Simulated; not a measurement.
# Angle-resolved view of bilayer H-MoS2, part 3 of 3

How far below the vacuum do the levels of bilayer H-MoS2 lie, and where along the normal do they sit?

From the literature, measured:
- Band energy, splitting of the two upper valence bands at Gamma (interlayer coupling of S pz): 720 meV (static ARPES, 80 eV photons; epitaxial bilayer on Ag(111); 70 K; Bilayer supported on metallic Ag(111), not freestanding). “Momentum-resolved linear dichroism in bilayer MoS2”, 2019, arxiv:1910.01848.
- Spin–orbit splitting, valence band splitting at K from A-B exciton separation: 0.15 eV (photoluminescence; CVD monolayers stacked into twisted bilayers on SiO2/Si; difference of A and B exciton PL peaks, not a direct band splitting; includes exciton binding differences). “Precise control of the interlayer twist angle in large scale MoS2 homostructures”, 2020, pmc:7195481.
- Band energy, valence band maximum at Gamma relative to Fermi level, bilayer: -1.25 eV (ARPES; CVD bilayer flake transferred onto epitaxial graphene on SiC; 300 K; Referenced to the Fermi level, so depends on doping and band alignment with the graphene/SiC substrate). “Large area molybdenum disulphide- epitaxial graphene vertical Van der Waals heterostructures”, 2016, pmc:4894673.

DFT, PBEsol, plane-wave PAW, default files, scalar-relativistic (the session's first sound run).

So far, gap on the k-mesh (eV): step 2 (the crystal that the slab is cut from) 0.841.

**4. Bands by layer (continued)**

Maxima picked by a test of local sharpness, so broad peaks and shoulders can be missing; peaks within 0.45 eV of a curve's cut are left out. Valence peaks, by row:

```
photon energy (eV)  binding energy (eV)  height (% of the maximum within 13 eV)  main shell  its share (%)
              21.2                5.919                                   54.92       Mo 4d           74.1
              21.2                3.919                                   78.26       Mo 4d          76.51
              21.2                2.719                                   71.36       Mo 4d          73.32
              21.2                1.469                                     100       Mo 4d          86.48
              40.8                12.97                                   24.57       Mo 4d          55.69
              40.8                5.919                                   52.48       Mo 4d          81.64
              40.8                3.919                                   75.52       Mo 4d          83.33
              40.8                2.769                                   68.04       Mo 4d          81.76
              40.8                1.469                                     100       Mo 4d          90.84
               600                13.02                                   56.16        S 3s          77.84
               600                5.919                                   63.12       Mo 4d          54.99
               600                3.969                                   87.62       Mo 4d          57.94
               600                2.619                                   82.54       Mo 4d           51.8
               600                1.469                                     100       Mo 4d          73.59
              1487                13.02                                   86.38        S 3s          84.85
              1487                5.919                                   62.31       Mo 4d          57.35
              1487                3.969                                   86.63       Mo 4d          60.34
              1487                2.669                                   80.72       Mo 4d          55.82
              1487                1.469                                     100       Mo 4d          75.76
              5415                13.07                                     101        S 3s          92.94
              5415                5.919                                    31.1       Mo 4d             48
              5415                4.469                                   43.41       Mo 4d          42.26
              5415                2.619                                   39.01       Mo 4d          47.14
              5415                1.469                                    45.4       Mo 4d          69.71
```

The planar mean, electrostatic potential oscillates, so the rows of the table below give means over windows of 1.89 Å about each position, cut where the curve ends. Its maxima inside the range that stand out by 2 % of the span (Å: eV): 8.4: -7.21, 10.1: -7.19, 12.1: 3.94, 14.2: -7.19, 15.9: -7.21. Its minima: 7.8: -8.68, 9.2: -19.2, 10.7: -8.68, 13.6: -8.68, 15.1: -19.2, 16.5: -8.68.

From the valence-band maximum. Planar mean, electrostatic potential against z; means over each step:

```
z (Å)  planar mean, electrostatic potential (eV)
 0.94                                       5.23
 2.83                                       5.23
 4.73                                       5.21
 6.62                                       1.11
 8.51                                      -11.9
10.40                                      -8.96
12.29                                      0.774
14.18                                      -10.9
16.07                                      -10.2
17.96                                       2.91
19.85                                       5.22
21.74                                       5.23
23.62                                       5.23
```

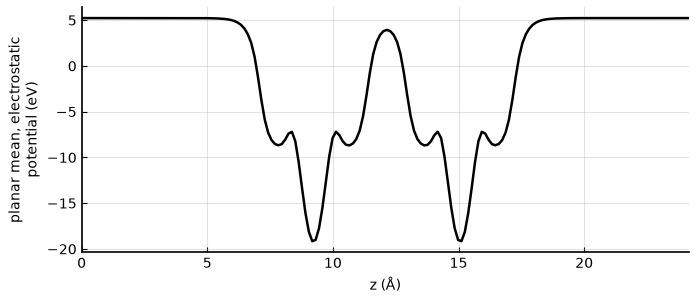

Planar mean, electrostatic potential against z.

Shapes are the site's partial DOS without matrix elements, which overweights lines from ligand s bands. The intensity by emission energy less the core level's binding energy, zero at the valence-band maximum; read off at these points; values in % of the unpolarised maximum:

```
emission energy less the core level's binding energy (eV)  S K-beta  S K-beta, E along x  S K-beta, E along y  S K-beta, E along z  S L2,3  Mo L-beta2
                                                    -16.0     0.936                0.881                0.881                 1.04    7.79        4.60
                                                    -15.0      1.54                 1.42                 1.42                 1.80    21.6        7.40
                                                    -14.0      2.65                 2.42                 2.42                 3.12    58.2        12.6
                                                    -13.0      3.22                 2.88                 2.88                 3.89    99.2        16.9
                                                    -12.0      2.40                 2.24                 2.24                 2.72    37.1        14.0
                                                    -11.0      2.33                 2.31                 2.31                 2.39    10.5        10.5
                                                    -10.0      3.07                 3.11                 3.11                 2.99    4.80        10.2
                                                     -9.0      4.85                 4.98                 4.98                 4.58    2.83        13.0
                                                     -8.0      9.93                 10.3                 10.3                 9.16    2.04        21.0
                                                     -7.0      31.1                 32.9                 32.9                 27.4    2.63        39.9
                                                     -6.0      67.8                 73.7                 73.7                 55.9    4.87        65.3
                                                     -5.0      80.4                 77.8                 77.8                 85.5    9.38        83.0
                                                     -4.0      93.4                 97.3                 97.3                 85.5    8.08        97.8
                                                     -3.8      92.3                 98.3                 98.3                 80.3    6.64        99.2
                                                     -3.0      93.0                 92.6                 92.6                 93.8    5.21        99.1
                                                     -2.5      99.9                 89.0                 89.0                  122    6.22        97.5
                                                     -2.2      97.5                 82.6                 82.6                  127    5.61        97.1
                                                     -2.0      92.1                 76.0                 76.0                  124    4.96        96.9
                                                     -1.0      41.2                 32.2                 32.2                 59.0    2.25        79.1
                                                      0.0      11.4                 8.94                 8.94                 16.3   0.731        38.5
                                                      1.0      4.75                 4.13                 4.13                 6.00   0.328        18.4
```

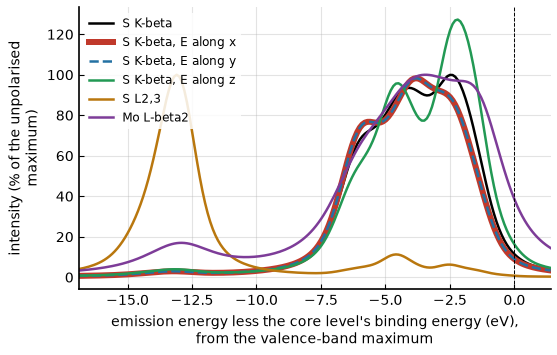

Intensity, plotted against emission energy less the core level's binding energy.

Shapes are the site's partial DOS without matrix elements, which overweights lines from ligand s bands. Emission peaks, by row:

```
               line  energy (eV)  height (%)
           S K-beta       -4.069       93.54
           S K-beta       -2.469         100
S K-beta, E along x       -5.619        76.8
S K-beta, E along x       -3.819       98.31
S K-beta, E along y       -5.619        76.8
S K-beta, E along y       -3.819       98.31
S K-beta, E along z       -4.519       95.88
S K-beta, E along z       -2.219       127.3
             S L2,3       -13.07         100
             S L2,3       -4.569       11.26
             S L2,3       -2.519       6.236
         Mo L-beta2       -12.92       16.98
         Mo L-beta2       -3.469         100
```

The spectra weight each projected shell by its atomic cross section (Dirac–Hartree–Slater) and angular factor, for unpolarised light with the analyser at 45° from the beam. Broadening, on top of any smearing of the DOS itself: a Gaussian of 0.2 eV and a Lorentzian of 0.2 eV plus 0.08 times the binding energy (full widths), Fermi edge at 300 K. Each atom is damped by exp[−depth/(λ cos θ)], θ = 30° from the normal, λ from the universal curve. Curves are cut 10 eV under the photon energy, above any shell that the free atom's threshold puts out of reach, or at the lower edge of the window: 11.2 eV at 21.2 eV, 16.9 eV at 40.8 eV, 16.9 eV at 600 eV, 16.9 eV at 1486.7 eV and 16.9 eV at 5414.7 eV. A star in tables and legends marks shells that hold the states left over by the projection (1.1 % of the filled ones), a stand-in for orbitals that the files don't project on. Dipole terms alone, which is rough above 3 keV; no background, satellites or final-state effects.

How the area divides among the shells (%):

```
shell  21.2 eV  40.8 eV  600 eV  1486.7 eV  5414.7 eV
 S 3s      0.0      6.6    20.8       31.2       56.0
 S 3p     23.4     13.7    29.7       22.6       13.8
Mo 5s      0.0      0.1     0.5        1.0        3.4
Mo 4d     76.6     79.5    48.9       45.0       26.4
```

Regions along c: top from 14.3 to 20.6 Å, middle from 10.0 to 14.3 Å.

States with weight above 0.08 nearest the zero at K of the zone, within the window kept, -6.9 to 2.2 eV (levels that the program groups as degenerate share a row):

```
E (eV)  weight, total  weight, top  weight, middle
 -5.55           2.00         0.49            1.02
 -5.07           1.00         0.34            0.33
 -4.84           1.00         0.30            0.39
 -4.47           2.00         0.71            0.58
 -3.69           2.00         0.67            0.67
 -2.78           2.00         0.59            0.83
 -0.89           1.00         0.43            0.13
 -0.75           1.00         0.44            0.12
  0.89           2.00         0.88            0.25
  1.91           1.00         0.34            0.31
```

States with weight above 0.08 nearest the zero at Γ of the zone, within the window kept, -6.9 to 2.2 eV (levels that the program groups as degenerate share a row):

```
E (eV)  weight, total  weight, top  weight, middle
 -3.49           2.00         0.81            0.39
 -3.48           2.00         0.82            0.36
 -3.18           1.00         0.29            0.42
 -2.36           2.00         0.71            0.57
 -2.31           2.00         0.72            0.56
 -1.84           1.00         0.38            0.23
 -0.91           1.00         0.40            0.20
  0.00           1.00         0.24            0.51
  2.00           2.00         0.56            0.88
  2.04           2.00         0.69            0.61
```

States with weight above 0.08 nearest the zero at M of the zone, within the window kept, -6.9 to 2.2 eV (levels that the program groups as degenerate share a row):

```
E (eV)  weight, total  weight, top  weight, middle
 -2.75           1.00         0.29            0.43
 -2.52           1.00         0.32            0.36
 -1.86           1.00         0.30            0.41
 -1.68           1.00         0.29            0.41
 -1.50           1.00         0.40            0.21
 -1.37           1.00         0.37            0.26
  1.49           1.00         0.47            0.07
  1.53           1.00         0.47            0.06
  1.97           1.00         0.43            0.14
  2.13           1.00         0.44            0.12
```

The largest force component on a free atom is 0.092 eV/Å. The relaxation held a dispersion term that this run leaves out, so the two needn't agree; the term doesn't enter the levels.

**5. With spin–orbit coupling**

This step: DFT, PBEsol, plane-wave PAW, default files, with spin-orbit coupling.

Spin–orbit coupling splits and shifts levels of heavy atoms, so the bands are solved again with spinors.

input.yaml

```yaml
crystal:
  lattice:
    - [3.1690000002, 0.0, 0.0]
    - [-1.5845000001, 2.7444345048, 0.0]
    - [0.0, 0.0, 24.292296]
  atoms:
    - { symbol: S, position: [0.3333333333, 0.6666666667, 0.6836950918] }
    - { symbol: Mo, position: [0.6666666667, 0.3333333333, 0.620104644] }
    - { symbol: S, position: [0.3333333333, 0.6666666667, 0.5565266835] }
    - { symbol: S, position: [0.6666666667, 0.3333333333, 0.4434733165] }
    - { symbol: Mo, position: [0.3333333333, 0.6666666667, 0.379895356] }
    - { symbol: S, position: [0.6666666667, 0.3333333333, 0.3163049082] }
kpoints:
  mp_grid: { grid: [12, 12, 1] }
  band_path:
    path:
      - [0.3333333333333, 0.3333333333333, 0.0]
      - [0.0, 0.0, 0.0]
      - [0.5, 0.0, 0.0]
      - [0.3333333333333, 0.3333333333333, 0.0]
    npoints: 20
scf:
  occupations: { method: fermi_dirac, width: 0.02 }
  n_extra_bands: 16
hamiltonian:
  xc: pbesol
  pseudopotentials: { kind: paw_fr }
output:
  forces: true
  write_potential: true
  volumetric_format: []
  fatbands: true
magnetization:
  noncollinear: true
  spin_orbit: true
```

Run with:

```console
$ dft run input.yaml --threads 4 --pin off --max-ram 10240MiB --backend cpu --events-out ev --progress --plain --runs-dir out
```

Numbers of over 12 decimals in the logs are rounded to 6 here.

The program printed:

```text
[...]
non-collinear run that drives no moment, with spin-orbit: no starting moment large enough to seed its density (crystal.atoms[].spin), no starting occupations that ask for one, no magnetisation constraint and no magnetic field, so the semilocal B_xc is pinned to zero
Crystal: 6 atoms, lattice volume = 211.273 Å³
Basis set: ecut = 420 eV, 4113 PW (Γ), exchange–correlation on 48×48×360 points (8 copies of the dense FFT grid, shifted against one another)
Bands: 68, of which v1, the nominal top of the filled ones, is band 52 counted from 1 (51 counted from 0)
Symmetry: 12 space group operations + 12 with time reversal
[...]
k-points: 19 of 144
Projection manifold: j_resolved (fully-relativistic pseudo-atomic orbitals)
[...]
SCF iter   1: F=—  HF=-13345.455548 eV  |F-HF|=—  |Δ(HF+E_count)|=         —  Δρ=6.21e-2  dr2=1.20e1  dr2_m=0.00e0 (ungated)  ethr=3.10e-3  |M|=0.00e0 ∫|m|=0.00e0 μB  |m|>n=0.0e0 m-floor=0.0e0 τ_xc=0.0e0  β_m=0.30  ⟨swp⟩=9.6  Hψ=3838  notcnv=0  defer=2
[...]
SCF iter  10: F=-13342.576174 eV  HF=-13342.576174 eV  |F-HF|=1.02e-8  |Δ(HF+E_count)|=   3.03e-8  Δρ=3.17e-6  dr2=2.02e-8  dr2_m=0.00e0 (ungated)  ethr=1.92e-10  |M|=0.00e0 ∫|m|=0.00e0 μB  |m|>n=0.0e0 m-floor=0.0e0 τ_xc=0.0e0  ⟨swp⟩=18.8  Hψ=5740  notcnv=0
SCF 1 converged in 10 iterations: F = -13342.576174 eV  dr2 = 2.02e-8
[...]
SCF converged after 10 iterations
Magnetization: |M| = 0.0000 μB,  M = (+0.0000, +0.0000, +0.0000) μB
Absolute magnetization: 0.0000 μB (∫|m|)
  site 0: m = (+0.0000, +0.0000, +0.0000) μB, |m| = 0.0000 μB  (R = 0.99 Å)
  site 1: m = (+0.0000, +0.0000, +0.0000) μB, |m| = 0.0000 μB  (R = 0.99 Å)
  site 2: m = (+0.0000, +0.0000, +0.0000) μB, |m| = 0.0000 μB  (R = 0.99 Å)
  site 3: m = (+0.0000, +0.0000, +0.0000) μB, |m| = 0.0000 μB  (R = 0.99 Å)
  site 4: m = (+0.0000, +0.0000, +0.0000) μB, |m| = 0.0000 μB  (R = 0.99 Å)
  site 5: m = (+0.0000, +0.0000, +0.0000) μB, |m| = 0.0000 μB  (R = 0.99 Å)
Free energy (F): -13342.576174 eV
[...]
Internal energy: -13342.576174 eV  (E = F + TS)
E sigma→0 (E₀):  -13342.576174 eV
Fermi energy:    3.389992 eV
[...]
--- Forces (eV/Å), atoms counted from 1 ---
  atom   1  S     -0.00000000    -0.00000000     0.07388206
  atom   2  Mo     0.00000000     0.00000000     0.09183359
  atom   3  S     -0.00000000    -0.00000000     0.03545909
  atom   4  S      0.00000000     0.00000000    -0.03545909
  atom   5  Mo     0.00000000     0.00000000    -0.09183359
  atom   6  S      0.00000000     0.00000000    -0.07388206
  max |Σ_I F_I| component: 2.78e-17 eV/Å
--- Band table (eV; the first three rows and the last of 19) ---
  k-point 0: bands = [... 48 lower, 2.0502, 2.0502, 2.9611, 2.9611, 4.9209, 4.9209, 4.9546, 4.9546, ... 12 higher]
  k-point 1: bands = [... 48 lower, 2.0263, 2.0263, 2.7398, 2.7398, 4.8466, 4.8466, 4.8691, 4.8691, ... 12 higher]
  k-point 2: bands = [... 48 lower, 1.8621, 1.8621, 2.1216, 2.1216, 4.5069, 4.5069, 4.7035, 4.7035, ... 12 higher]
  k-point 18: bands = [... 48 lower, 2.0416, 2.0416, 2.2420, 2.2420, 3.8465, 3.8465, 3.8492, 3.8492, ... 12 higher]
```

Run time: 57 s. Hardware: 4 threads of Intel Xeon Platinum 8488C (Sapphire Rapids), shared host; peak memory 1.6 GiB.

Numbers from this step:

```
free energy                                                         : -13342.5762 eV
Fermi energy                                                        : 3.390 eV
gap on the k-mesh                                                   : 0.8854 eV
gap on the path                                                     : 0.8854 eV
least direct gap on the path                                        : 1.604 eV
valence top on path                                                 : 0 eV
ionisation potential, upper face                                    : 5.224 eV
upper vacuum level less the lowest empty level (Kohn–Sham affinity) : 4.339 eV
ionisation potential, lower face                                    : 5.224 eV
```

The electronic bands at the labelled points (eV, zero at the valence-band maximum; v1 is the highest filled band, c1 the lowest empty one):

```
point     v4     v3     v2     v1    c1    c2    c3    c4
    K  -0.92  -0.92  -0.72  -0.72  0.89  0.89  0.89  0.89
    Γ  -0.91  -0.91   0.00   0.00  1.96  1.96  1.99  1.99
    M  -1.49  -1.49  -1.37  -1.37  1.48  1.48  1.52  1.52
    K  -0.92  -0.92  -0.72  -0.72  0.89  0.89  0.89  0.89
```

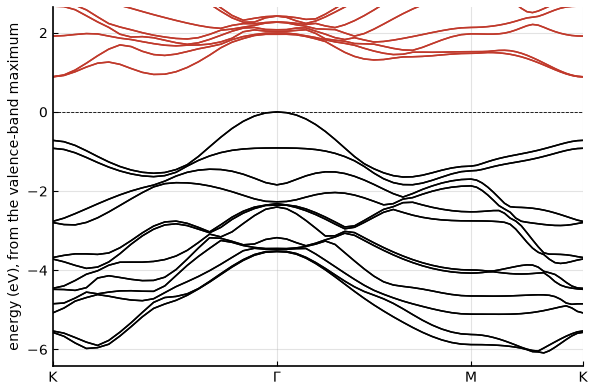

Electronic bands along the path; lines of filled and empty bands in two colours.

Side by side:

```
                                                                quantity  this run  base run  difference
                                   ionisation potential, upper face (eV)    5.2242    5.2271    -0.00290
upper vacuum level less the lowest empty level (Kohn–Sham affinity) (eV)    4.3388     4.336     0.00280
                                                  gap on the k-mesh (eV)   0.88542   0.89107    -0.00565
```

The path shows an indirect gap of 0.89 eV (valence top at Γ, conduction bottom at K). The least direct gap is 1.60 eV.

**6. Results**

| Quantity | Value |
| --- | --- |
| ionisation potential | 5.23 eV |
| electron affinity (Kohn–Sham) | 4.34 eV |

The valence top of bilayer H-MoS2 lies 5.23 eV below the vacuum and the lowest empty level 4.34 eV without spin–orbit coupling (5.22 and 4.34 eV with it). The gap on the path is indirect, from Γ to K; with spin–orbit coupling it is indirect, from Γ to K, 0.89 eV. At 21.2 eV the valence spectrum has its highest listed peaks within 10.8 eV at 1.5 eV (Mo 4d), 2.7 eV (Mo 4d), 3.9 eV (Mo 4d) and 5.9 eV (Mo 4d). At 1486.7 eV the valence spectrum has its highest listed peaks within 13 eV at 1.5 eV (Mo 4d), 2.7 eV (Mo 4d), 4.0 eV (Mo 4d) and 5.9 eV (Mo 4d). The shell named is the one with most of the intensity, cross sections included, not always the one with most states there. In the main run, from 1486.7 eV towards hard X-rays the S 3s share grows by 25 points, as its cross section falls more slowly with photon energy than those of the shells it gains on. With spin-orbit coupling on, the ionisation potential stays within 0.02 eV. No difference from the measured values is worked out, since they weren't matched one to one with these outputs. The in-plane lattice is the parent's, not this functional's own, and band edges are sensitive to such strain. The affinity uses the Kohn–Sham gap, which is too small, so the true affinity is lower and the true ionisation potential usually higher.

[Logs are printed without paths, hosts, clocks, repeated set-up lines and the standing remarks that a program may print on its own settings, such as how far it seeks lower states.]

[Hosts, paths, dates, database ids (printed as entryN), source tags and the programs' standing remarks are cut or masked in the printed files.]

[Maps of the electrostatic potential energy from the program leave out the sawtooth potential of an applied field or a dipole correction, so their vacuum need not be flat; work functions include it.]
